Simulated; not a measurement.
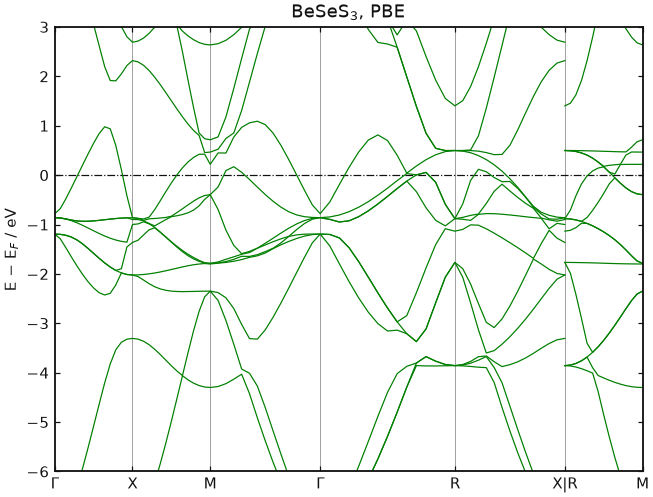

Band structure. Energies are counted from the Fermi level.

> What lattice type does the k path imply?

A simple cubic lattice: the path Γ–X–M–Γ–R–X|R–M runs through the special points of its Brillouin zone.

The input:

```
crystal:
  lattice:
    - [4.740149571, 0.0, 0.0]
    - [0.0, 4.740149571, 0.0]
    - [0.0, 0.0, 4.740149571]
  atoms:
    - { symbol: Be, position: [0.5, 0.5, 0.5] }
    - { symbol: Se, position: [0.0, 0.0, 0.0] }
    - { symbol: S, position: [0.0, 0.0, 0.5] }
    - { symbol: S, position: [0.0, 0.5, 0.0] }
    - { symbol: S, position: [0.5, 0.0, 0.0] }
basis:
  ecutwfc: 420
kpoints:
  mp_grid: { grid: [8, 8, 8] }
  band_path:
    path:
      - [[0.0, 0.0, 0.0], [0.0, 0.5, 0.0], [0.5, 0.5, 0.0], [0.0, 0.0, 0.0], [0.5, 0.5, 0.5], [0.0, 0.5, 0.0]]
      - [[0.5, 0.5, 0.5], [0.5, 0.5, 0.0]]
    npoints: 14
hamiltonian:
  xc: pbe
scf:
  occupations: { method: gaussian, width: 0.1 }
  n_extra_bands: 12
output:
  forces: true
  stress: true
  eigenvalues: true
  populations: true
  dos: { projected: true, de: 0.02, nscf_kmesh: { grid: [10, 10, 10] } }
  bader: true
  write_density: true
  write_potential: true
  elf: true
  volumetric_format: npy
```

Command:
```bash
dft run input.yaml --threads 1 --pin off --max-ram 2560MiB --backend cpu --events-out ev --progress --plain --runs-dir out
```

> Does this material conduct, going by its bands?

A metal: bands cross the Fermi level along this path.

> On which lines of the path do bands cross the Fermi level?

Bands cross the Fermi level on every line of the path.

The structure is an invented one, so it need not be a known or stable phase.

The PBE single point behind this (5 atoms in its input) took 37 s of wall time on one thread of Intel Xeon 6975P-C (Granite Rapids), with a peak memory of 0.46 GiB. The host was shared, and the program was a development build.
